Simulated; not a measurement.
# A sum rule for ZrO₂

ZrO₂ (space group Fm3̄m, No. 225); a = 5.070 Å. The response was computed with PBE, from independent transitions between the bands, on a mesh of 6 × 6 × 6 k-points, with Gaussian lines of 0.25 eV full width.

By the Kramers–Kronig relation, ε₂ at all energies fixes ε₁ at zero, which with the ions held still is ε∞.

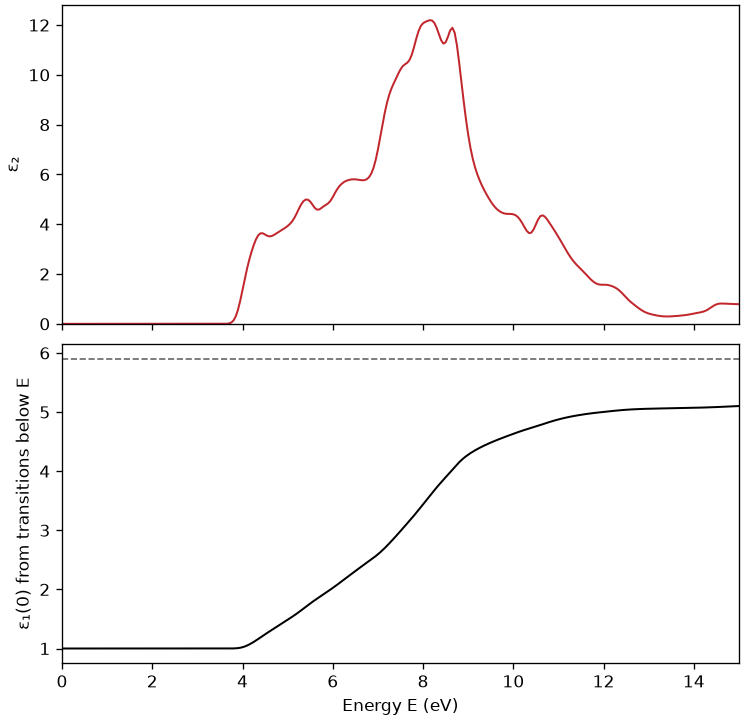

The lower curve adds up the transitions by ε₁(0) = 1 + (2/π) ∫ ε₂(E)/E dE, from zero to the energy on the axis. The dashed line marks where the run's own curve of ε₁ starts, 5.90. Half of what exceeds 1 is reached at 8.0 eV; transitions above 10 eV add 1.27. The integral ends at 5.10; the missing 0.80 belongs to transitions beyond the plot. Weighted with E instead of 1/E, the same integral counts electrons: up to 15 eV it comes to 5.9 electrons for each ZrO₂.

Local fields, left out here, as a rule lower ε∞. Excitons are missing, so measured absorption is stronger near its onset. PBE as a rule gives too small a gap, and with it too large a dielectric constant. As a pure bulk crystal this form is stable only at raised temperature.

The run (SCF and optical response, PBE, ZrO2, 3 atoms, k-mesh 8×8×8, cutoff 420 eV, dense mesh 6×6×6) took 3 s on 4 threads of Arm Neoverse V1, shared host.
